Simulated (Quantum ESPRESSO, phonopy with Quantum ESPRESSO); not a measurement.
# BeS (F-43m): phonons against volume, part 6 of 8

Wanted: mode Grüneisen parameters of BeS and a free-energy fit over volumes.

Experimental results on record:
- heat capacity C_P per formula unit 34.2 J/mol/K and bulk modulus 105 GPa near room temperature (given in “High-Throughput Prediction of Finite-Temperature Properties using the Quasi-Harmonic Approximation”, 2016, arXiv:1603.06924)

Quantum ESPRESSO 7.5; DFT LDA, scalar-relativistic, plane waves, GBRV ultrasoft pseudopotentials.

So far. Step 5 (Zone-centre response): The Born charges sum to zero within 0.0056 e; the rest is removed before use. Acoustic frequencies in this log differ from zero by the error of the sum rule, which ph.x does not impose. Step 7 (Forces on a displaced cell): At this level the gap is 2.80 eV on the k-mesh of the self-consistent run, which can miss the band edges.

The database entry behind the starting cell differs from later determinations by our own check (0.1 to 0.3 % short, probably kX units), so it need not match the best structure at ambient conditions.

## (8) Lattice dynamics at this volume, V/V0 1

This step: DFT LDA, scalar-relativistic, plane waves, GBRV ultrasoft pseudopotentials (phonopy with Quantum ESPRESSO 4.10.0 / 7.5).

Elapsed: 83 s, on 8 threads of Arm Neoverse V1, shared host; 10 min of CPU time.

This step gave:

```yaml
point_group: -43m
highest_frequency: 681.1 cm⁻¹
debye_temperature_from_the_second_moment: 850 K
lowest_frequency_on_the_path: 0 cm⁻¹
zero_point_energy: 0.1552 eV/cell
gamma_frequencies: 0, 0, 0, 593.9, 593.9, 593.9 cm⁻¹ (negative: imaginary)
```

Phonopy, LO-TO term from ph.x's tensors. Phonon branches along the path, in cm⁻¹:

```
    point  branch 1  branch 2  branch 3  branch 4  branch 5  branch 6
        Γ         0         0         0       594       594       681
        X       229       229       377       542       542       675
        U       212       288       353       554       564       639
jump to K       212       288       353       554       564       639
        Γ         0         0         0       594       594       681
        L       162       162       374       576       576       631
        W       262       265       346       548       591       617
        X       229       229       377       542       542       675
```

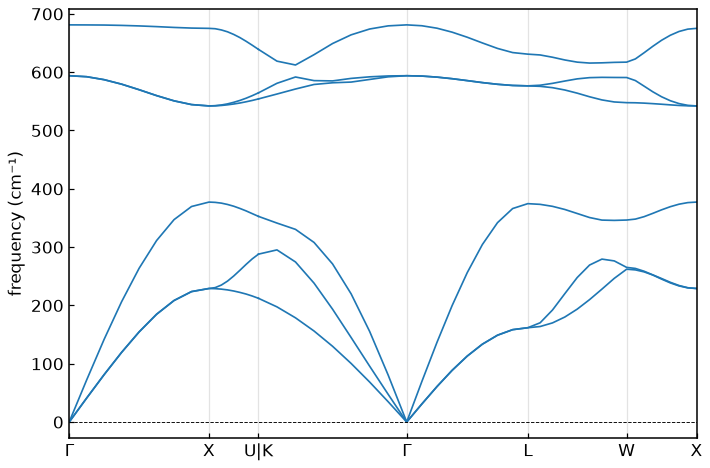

Phonon branches along the path.

Harmonic. Thermo, by row:

```
T (K)  F_vib (meV/atom)  S (J/mol-atom/K)  C_V (J/mol-atom/K)
    0             77.61                 0                   0
   50             77.56             0.448               1.374
  100             76.81             2.674                5.59
  150             74.65             5.704               9.548
  200             70.86             8.935               12.97
  250              65.4             12.13               15.66
  300             58.32             15.18               17.69
  350             49.71             18.02               19.18
  400             39.68             20.66               20.29
  450             28.33              23.1               21.12
  500             15.77             25.36               21.76
  550              2.08             27.45               22.26
  600            -12.66             29.41               22.65
  650            -28.38             31.23               22.96
  700            -45.01             32.95               23.22
  750            -62.51             34.55               23.43
  800            -80.81             36.07                23.6
  850            -99.88             37.51               23.75
  900            -119.7             38.87               23.87
  950            -140.2             40.16               23.98
 1000            -161.3              41.4               24.07
```

The modes has structure finer than the step of the table below, so its rows give means over 50 cm⁻¹, whole bins alone (the curve runs from -10 to 712 cm⁻¹). Peaks (cm⁻¹: height): Be 579.9: 0.0496, 625.3: 0.0176; S 216.9: 0.0133, 348.5: 0.0228, 579.9: 0.0105.

Phonopy on the run's constants, 21x21x21 mesh, Gaussian sigma 5.2 cm⁻¹. Modes against wavenumber; means over each step; values in 1/cm⁻¹/cell:

```
wavenumber (cm⁻¹)       Be        S
               50   1.5e-4   5.3e-4
              100   6.1e-4  0.00227
              150  0.00195  0.00771
              200  0.00297   0.0127
              250  0.00186  0.00986
              300   7.0e-4  0.00534
              350   4.2e-4   0.0127
              400   1.5e-6   2.4e-4
              450        0        0
              500        0        0
              550   0.0173  0.00400
              600   0.0197  0.00341
              650   0.0132  0.00109
```

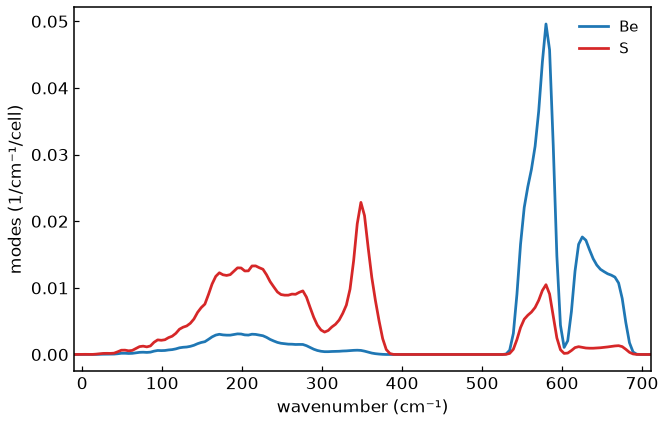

Modes against wavenumber.

No LO-TO term. The modes at Γ (shares of kinetic energy by element, %):

```
mode  frequency (cm⁻¹)  symmetry  Be %  S %
   1               0.0        T2    22   78
   2               0.0        T2    22   78
   3               0.0        T2    22   78
   4             593.9        T2    78   22
   5             593.9        T2    78   22
   6             593.9        T2    78   22
```

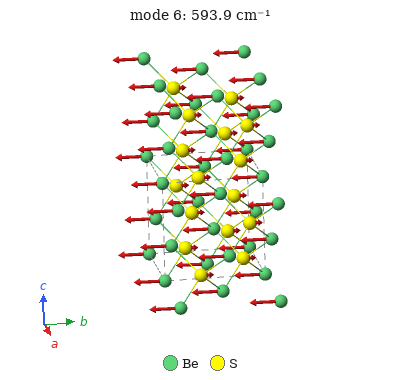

Displacement patterns of mode 6 at Γ; arrows are exaggerated. Bonds to atoms that aren't drawn are left out. 2×1×2 conventional cells are drawn. Some periodic images of atoms are drawn too.

No mode is imaginary beyond numerical noise along the path.

The time given is that of the 2 pw.x runs on displaced cells behind this step.

## (9) Self-consistent run, V/V0 1.015

A tight ground state at this cell gives the energy of this member; its pressure is the stress at this cutoff, which can carry an offset from the finite basis.

This step: DFT LDA, scalar-relativistic, plane waves, GBRV ultrasoft pseudopotentials (Quantum ESPRESSO 7.5).

System of this step: BeS. Symmetry: F-43m, No. 216, cubic system. Conventional cell: a = 4.821 Å, b = 4.821 Å, c = 4.821 Å, α = 90.00°, β = 90.00°, γ = 90.00°. Be has 4 S at 2.09 Å nearest. S has 4 Be at 2.09 Å nearest. Farther neighbours and most contacts between anions are not listed.

File scf.in:

```
 &control
    calculation='scf',
    prefix='x',
    outdir='./tmp',
    pseudo_dir='./pseudo',
    tprnfor=.true.,
    tstress=.true.,
 /
 &system
    ibrav=0,
    nat=2,
    ntyp=2,
    ecutwfc=45.0,
    ecutrho=270.0,
    occupations='fixed',
    nbnd=7,
 /
 &electrons
    conv_thr=1.0d-12,
    mixing_beta=0.7,
    electron_maxstep=100,
 /
ATOMIC_SPECIES
 Be      9.0122  Be.upf
 S      32.0600  S.upf
CELL_PARAMETERS angstrom
     0.000000000    2.410302418    2.410302418
     2.410302418    0.000000000    2.410302418
     2.410302418    2.410302418    0.000000000
ATOMIC_POSITIONS crystal
 Be     0.000000000   0.000000000   0.000000000
 S      0.250000000   0.250000000   0.250000000
K_POINTS automatic
 8 8 8 0 0 0
```

Started as:

```
> OMP_NUM_THREADS=1 mpirun -n 8 pw.x -nk 8 -in scf.in > scf.out
```

The program printed:

```text
[banner, memory and clock lines left out]
Program PWSCF v.7.5

     Message from routine setup:
     using ibrav=0 with symmetry is DISCOURAGED, use correct ibrav instead

     G-vector sticks info

     bravais-lattice index     =            0
     lattice parameter (alat)  =       6.4415  a.u.
     unit-cell volume          =     188.9910 (a.u.)^3
     number of atoms/cell      =            2
     number of atomic types    =            2
     number of electrons       =        10.00
[...]
atom    2 type  2   force =     0.00000000    0.00000000    0.00000000

     Total force =     0.000000     Total SCF correction =     0.000000

     Computing stress (Cartesian axis) and pressure

          total   stress  (Ry/bohr**3)                   (kbar)     P=      -14.88
  -0.00010118   0.00000000   0.00000000          -14.88        0.00        0.00
   0.00000000  -0.00010118  -0.00000000            0.00      -14.88       -0.00
   0.00000000   0.00000000  -0.00010118            0.00        0.00      -14.88

     XML data file, charge density, pseudopotentials, collected wavefunctions
[key lines of the parts left out:]
!    total energy              =     -52.24991571 Ry
convergence has been achieved in  10 iterations
```

Run time: 2.1 s. Hardware: 8 MPI ranks; 16 s of CPU time.

At this level the gap is 2.86 eV on the k-mesh of the self-consistent run, which can miss the band edges.

## (10) Zone-centre response

In a polar crystal the Born charges and ε∞ give the long-range dipole term that a finite supercell misses. They are those of this k-mesh and were not tested on a denser one; where the gap is small they converge slowly, and the LO modes with them.

File ph.in:

```
phonons
 &inputph
    prefix='x',
    outdir='./tmp',
    fildyn='x.dyn',
    tr2_ph=1.0d-18,
    epsil=.true.,
 /
0.000000000 0.000000000 0.000000000
```

scf.in is that of step 9.

Started as:

```
> OMP_NUM_THREADS=1 mpirun -n 8 ph.x -nk 8 -in ph.in > ph.out
```

The program printed:

```text
[banner, memory and clock lines left out]
Program PHONON v.7.5

     ./tmp/x.save/

     IMPORTANT: XC functional enforced from input :
     Exchange-correlation= PZ
                           (   1   1   0   0   0   0   0)
     Any further DFT definition will be discarded
     Please, verify this is what you really want

     G-vector sticks info

     Reading collected, re-writing distributed wavefunctions in ./tmp/

     Number and degeneracy of irreps per q-point
       N         xq(1)         xq(2)         xq(3)   N irreps
[...]
freq (    1) =      -0.310365 [THz] =     -10.352649 [cm-1]
     freq (    2) =      -0.310365 [THz] =     -10.352649 [cm-1]
     freq (    3) =      -0.310365 [THz] =     -10.352649 [cm-1]
     freq (    4) =      17.413500 [THz] =     580.851828 [cm-1]
     freq (    5) =      17.413500 [THz] =     580.851828 [cm-1]
     freq (    6) =      17.413500 [THz] =     580.851828 [cm-1]
 **************************************************************************

     Mode symmetry, T_d (-43m)  point group:

     freq (   1-   3) =        -10.4  [cm-1]   --> T_2  G_15 P_4   I+R
     freq (   4-   6) =        580.9  [cm-1]   --> T_2  G_15 P_4   I+R
```

The job ended after 22 s (8 MPI ranks; 2.9 min of CPU time).

ε∞:

```
5.44 0.00 0.00
0.00 5.44 0.00
0.00 0.00 5.44
```

The Born charges sum to zero within 0.0060 e; the rest is removed before use. Acoustic frequencies in this log differ from zero by the error of the sum rule, which ph.x does not impose.

## (11) A displaced supercell

One atom (for the harmonic constants) or a pair of atoms (for the cubic ones) is moved by a few hundredths of an ångström; the forces on all atoms give a column of force constants. The threshold is tight because the forces are small.

System of this step: BeS. The structure is monoclinic, space group Cm (No. 8). Conventional cell: a = 11.808 Å, b = 6.817 Å, c = 6.817 Å, α = 90.00°, β = 125.26°, γ = 90.00°. Be has 4 S at 2.07 to 2.10 Å nearest. Be has 4 S at 2.09 Å nearest. Nearest to Be lie 4 S at 2.09 Å. Nearest to Be lie 4 S at 2.09 Å. Farther neighbours and most contacts between anions are not listed.

File disp-00001.in:

```
 &control
    calculation='scf',
    prefix='x',
    outdir='./tmp',
    pseudo_dir='./pseudo',
    tprnfor=.true.,
    disk_io='none',
 /
 &system
    ibrav=0,
    nat=16,
    ntyp=2,
    ecutwfc=45.0,
    ecutrho=270.0,
    occupations='fixed',
    nbnd=42,
 /
 &electrons
    conv_thr=1.0d-11,
    mixing_beta=0.7,
    electron_maxstep=100,
 /
ATOMIC_SPECIES
 Be      9.0122  Be.upf
 S      32.0600  S.upf
CELL_PARAMETERS angstrom
     0.000000000    4.820604835    4.820604835
     4.820604835    0.000000000    4.820604835
     4.820604835    4.820604835    0.000000000
ATOMIC_POSITIONS crystal
 Be     0.002933685   0.000000000   0.000000000
 Be     0.500000000   0.000000000   0.000000000
 Be     0.000000000   0.500000000   0.000000000
 Be     0.500000000   0.500000000   0.000000000
 Be     0.000000000   0.000000000   0.500000000
 Be     0.500000000   0.000000000   0.500000000
 Be     0.000000000   0.500000000   0.500000000
 Be     0.500000000   0.500000000   0.500000000
 S      0.125000000   0.125000000   0.125000000
 S      0.625000000   0.125000000   0.125000000
 S      0.125000000   0.625000000   0.125000000
 S      0.625000000   0.625000000   0.125000000
 S      0.125000000   0.125000000   0.625000000
 S      0.625000000   0.125000000   0.625000000
 S      0.125000000   0.625000000   0.625000000
 S      0.625000000   0.625000000   0.625000000
K_POINTS automatic
 3 3 3 0 0 0
```

Started as:

```
> OMP_NUM_THREADS=1 mpirun -n 4 pw.x -nk 4 -in disp-00001.in > disp-00001.out
```

The program printed:

```text
[banner, memory and clock lines left out]
Program PWSCF v.7.5

     Message from routine setup:
     using ibrav=0 with symmetry is DISCOURAGED, use correct ibrav instead

     G-vector sticks info

     bravais-lattice index     =            0
     lattice parameter (alat)  =      12.8830  a.u.
     unit-cell volume          =    1511.9283 (a.u.)^3
     number of atoms/cell      =           16
     number of atomic types    =            2
     number of electrons       =        80.00
[...]
atom    1 type  1   force =    -0.00023051   -0.00542334   -0.00542334
     atom    2 type  1   force =     0.00000349    0.00078640    0.00078640
     atom    3 type  1   force =     0.00037755   -0.00054201    0.00041095
[...]
atom   15 type  2   force =    -0.00001877   -0.00000859   -0.00000859
     atom   16 type  2   force =     0.00001829   -0.00000838   -0.00000838

     Total force =     0.009146     Total SCF correction =     0.000001
     Message from routine punch:
     Nothing written, as per user request (disk_io='none')
[key lines of the parts left out:]
!    total energy              =    -417.99739473 Ry
convergence has been achieved in  19 iterations
```

Elapsed: 81 s, on 4 MPI ranks; 5.4 min of CPU time.

## (12) Phonons, V/V0 1.015

This step: DFT LDA, scalar-relativistic, plane waves, GBRV ultrasoft pseudopotentials (phonopy with Quantum ESPRESSO 4.10.0 / 7.5).

Elapsed: 81 s, on 8 threads.

Phonopy, LO-TO term from ph.x's tensors. The phonon branches at the labelled points (cm⁻¹):

```
    point  branch 1  branch 2  branch 3  branch 4  branch 5  branch 6
        Γ         0         0         0       581       581       671
        X       230       230       371       527       527       666
        U       213       287       347       540       551       628
jump to K       213       287       347       540       551       628
        Γ         0         0         0       581       581       671
        L       162       162       369       563       563       621
        W       262       265       340       533       580       604
        X       230       230       371       527       527       666
```

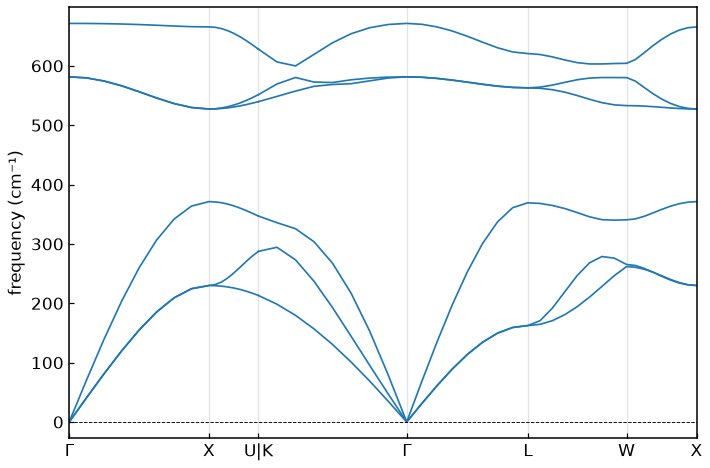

Phonon branches along the path.

No mode is imaginary beyond numerical noise along the path. The highest zone-centre mode (no LO–TO term) moved by -2.1 % for a volume change of +1.5 %.

The time given is that of the 2 pw.x runs on displaced cells behind this step.

## (13) Self-consistent run, V/V0 0.985

A tight ground state at this cell gives the energy of this member; its pressure is the stress at this cutoff, which can carry an offset from the finite basis.

This step: DFT LDA, scalar-relativistic, plane waves, GBRV ultrasoft pseudopotentials (Quantum ESPRESSO 7.5).

System of this step: BeS. Symmetry: F-43m, No. 216, cubic system. The conventional cell has a = 4.773 Å, b = 4.773 Å, c = 4.773 Å, α = 90.00°, β = 90.00°, γ = 90.00°. Nearest to Be lie 4 S at 2.07 Å. Nearest to S lie 4 Be at 2.07 Å. Farther neighbours and most contacts between anions are not listed.

scf.in, as its differences from that of step 10:

```diff
@@ -26,5 +26,5 @@
 CELL_PARAMETERS angstrom
-     0.000000000    2.410302418    2.410302418
-     2.410302418    0.000000000    2.410302418
-     2.410302418    2.410302418    0.000000000
+     0.000000000    2.386317718    2.386317718
+     2.386317718    0.000000000    2.386317718
+     2.386317718    2.386317718    0.000000000
 ATOMIC_POSITIONS crystal
```

Started as:

```
> OMP_NUM_THREADS=1 mpirun -n 8 pw.x -nk 8 -in scf.in > scf.out
```

The program printed:

```text
[banner, memory and clock lines left out]
Program PWSCF v.7.5

     Message from routine setup:
     using ibrav=0 with symmetry is DISCOURAGED, use correct ibrav instead

     G-vector sticks info

     bravais-lattice index     =            0
     lattice parameter (alat)  =       6.3774  a.u.
     unit-cell volume          =     183.4051 (a.u.)^3
     number of atoms/cell      =            2
     number of atomic types    =            2
     number of electrons       =        10.00
[...]
atom    2 type  2   force =     0.00000000   -0.00000000    0.00000000

     Total force =     0.000000     Total SCF correction =     0.000000

     Computing stress (Cartesian axis) and pressure

          total   stress  (Ry/bohr**3)                   (kbar)     P=       15.77
   0.00010720   0.00000000   0.00000000           15.77        0.00        0.00
  -0.00000000   0.00010720   0.00000000           -0.00       15.77        0.00
   0.00000000   0.00000000   0.00010720            0.00        0.00       15.77

     XML data file, charge density, pseudopotentials, collected wavefunctions
[key lines of the parts left out:]
!    total energy              =     -52.24989811 Ry
convergence has been achieved in  11 iterations
```

The job ended after 2.1 s (8 MPI ranks).

The run ends at a pressure of 1.58 GPa.

## (14) Zone-centre response

In a polar crystal the Born charges and ε∞ give the long-range dipole term that a finite supercell misses. They are those of this k-mesh and were not tested on a denser one; where the gap is small they converge slowly, and the LO modes with them.

ph.in is that of step 10.

scf.in is that of step 13.

Started as:

```
> OMP_NUM_THREADS=1 mpirun -n 8 ph.x -nk 8 -in ph.in > ph.out
```

The program printed:

```text
[banner, memory and clock lines left out]
Program PHONON v.7.5

     ./tmp/x.save/

     IMPORTANT: XC functional enforced from input :
     Exchange-correlation= PZ
                           (   1   1   0   0   0   0   0)
     Any further DFT definition will be discarded
     Please, verify this is what you really want

     G-vector sticks info

     Reading collected, re-writing distributed wavefunctions in ./tmp/

     Number and degeneracy of irreps per q-point
       N         xq(1)         xq(2)         xq(3)   N irreps
[...]
freq (    1) =       0.088149 [THz] =       2.940320 [cm-1]
     freq (    2) =       0.088149 [THz] =       2.940320 [cm-1]
     freq (    3) =       0.088149 [THz] =       2.940320 [cm-1]
     freq (    4) =      18.183426 [THz] =     606.533820 [cm-1]
     freq (    5) =      18.183426 [THz] =     606.533820 [cm-1]
     freq (    6) =      18.183426 [THz] =     606.533820 [cm-1]
 **************************************************************************

     Mode symmetry, T_d (-43m)  point group:

     freq (   1-   3) =          2.9  [cm-1]   --> T_2  G_15 P_4   I+R
     freq (   4-   6) =        606.5  [cm-1]   --> T_2  G_15 P_4   I+R
```

It took 21 s on 8 MPI ranks; 2.8 min of CPU time.

The Born charges sum to zero within 0.0052 e; the rest is removed before use. Acoustic frequencies in this log differ from zero by the error of the sum rule, which ph.x does not impose.

## (15) Forces on a displaced cell

One atom (for the harmonic constants) or a pair of atoms (for the cubic ones) is moved by a few hundredths of an ångström; the forces on all atoms give a column of force constants. The threshold is tight because the forces are small.

System of this step: BeS. It takes space group Cm (No. 8, monoclinic). Conventional cell: a = 11.691 Å, b = 6.750 Å, c = 6.750 Å, α = 90.00°, β = 125.26°, γ = 90.00°. Nearest to Be lie 4 S at 2.05 to 2.08 Å. Be has 4 S at 2.07 Å nearest. Nearest to Be lie 4 S at 2.07 Å. Nearest to Be lie 4 S at 2.07 Å. Farther neighbours and most contacts between anions are not listed.

disp-00001.in, as its differences from that of step 11:

```diff
@@ -26,7 +26,7 @@
 CELL_PARAMETERS angstrom
-     0.000000000    4.820604835    4.820604835
-     4.820604835    0.000000000    4.820604835
-     4.820604835    4.820604835    0.000000000
+     0.000000000    4.772635436    4.772635436
+     4.772635436    0.000000000    4.772635436
+     4.772635436    4.772635436    0.000000000
 ATOMIC_POSITIONS crystal
- Be     0.002933685   0.000000000   0.000000000
+ Be     0.002963171   0.000000000   0.000000000
  Be     0.500000000   0.000000000   0.000000000
```

Started as:

```
> OMP_NUM_THREADS=1 mpirun -n 4 pw.x -nk 4 -in disp-00001.in > disp-00001.out
```

The program printed:

```text
[banner, memory and clock lines left out]
Program PWSCF v.7.5

     Message from routine setup:
     using ibrav=0 with symmetry is DISCOURAGED, use correct ibrav instead

     G-vector sticks info

     bravais-lattice index     =            0
     lattice parameter (alat)  =      12.7548  a.u.
     unit-cell volume          =    1467.2408 (a.u.)^3
     number of atoms/cell      =           16
     number of atomic types    =            2
     number of electrons       =        80.00
[...]
atom    1 type  1   force =    -0.00025307   -0.00587423   -0.00587423
     atom    2 type  1   force =     0.00000341    0.00079613    0.00079613
     atom    3 type  1   force =     0.00038059   -0.00054439    0.00041761
[...]
atom   15 type  2   force =    -0.00001935   -0.00000965   -0.00000965
     atom   16 type  2   force =     0.00001876   -0.00000939   -0.00000939

     Total force =     0.009970     Total SCF correction =     0.000001
     Message from routine punch:
     Nothing written, as per user request (disk_io='none')
[key lines of the parts left out:]
!    total energy              =    -417.99709910 Ry
convergence has been achieved in  17 iterations
```

Elapsed: 75 s, on 4 MPI ranks.

## (16) Lattice dynamics at this volume, V/V0 0.985

This step: DFT LDA, scalar-relativistic, plane waves, GBRV ultrasoft pseudopotentials (phonopy with Quantum ESPRESSO 4.10.0 / 7.5).

It took 75 s on 8 threads.

No mode is imaginary beyond numerical noise along the path. The highest zone-centre mode (no LO–TO term) moved by +2.2 % for a volume change of -1.5 %.

The time given is that of the 2 pw.x runs on displaced cells behind this step.

(Continued in part 7 of 8.)

[Logs are printed without paths, hosts, clocks, repeated set-up lines and the standing remarks that a program may print on its own settings, such as how far it seeks lower states.]

[Hosts, paths, dates, database ids (printed as entryN), source tags and the programs' standing remarks are cut or masked in the printed files.]

[A step with changed settings may run another functional than the one named; its input shows which.]

[Of the runs on displaced cells, only some may be shown.]
